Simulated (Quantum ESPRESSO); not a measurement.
# NaHO: crystal structure

NaHO in the orthorhombic space group Cmcm, a = 3.447 Å, b = 11.560 Å and c = 3.431 Å. Cell and atoms were relaxed with PBE in Quantum ESPRESSO.

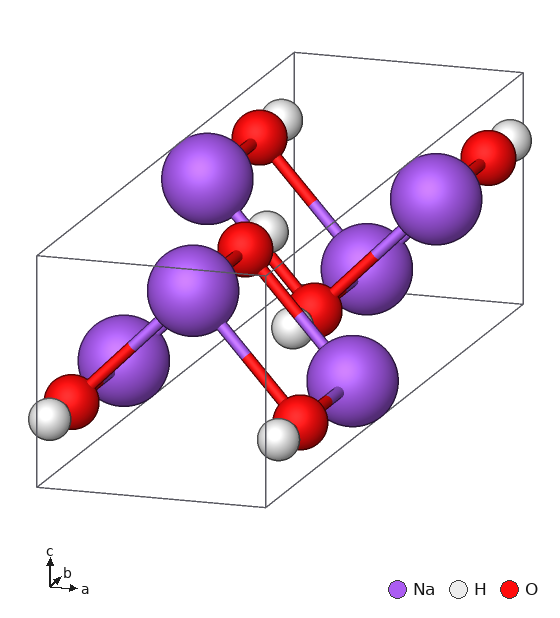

An atom on a face belongs half to this cell, one on an edge a quarter and one at a corner an eighth, since the neighbouring cells share it. That gives:

| element | place | drawn | share of each | atoms |
| --- | --- | --- | --- | --- |
| Na | on a face | 4 | 1/2 | 2 |
| Na | inside | 2 | 1 | 2 |
| H | on a face | 4 | 1/2 | 2 |
| H | inside | 2 | 1 | 2 |
| O | on a face | 4 | 1/2 | 2 |
| O | inside | 2 | 1 | 2 |

So the cell holds 4 Na, 4 H and 4 O, which is four formula units of NaHO.

Its volume is 136.71 Å³ and the atoms in it weigh 159.99 u, so the density is 159.99 × 1.6605 / 136.71 = 1.94 g/cm³.

Cost of the run (Quantum ESPRESSO's pw.x, cell relaxation, PBE, NaHO, 6 atoms, k-mesh 6×6×6, cutoff 612.3 eV): 4 min of wall time on 4 MPI ranks of Arm Neoverse V1, shared host.

[This study's Quantum ESPRESSO runs used version 7.5.]
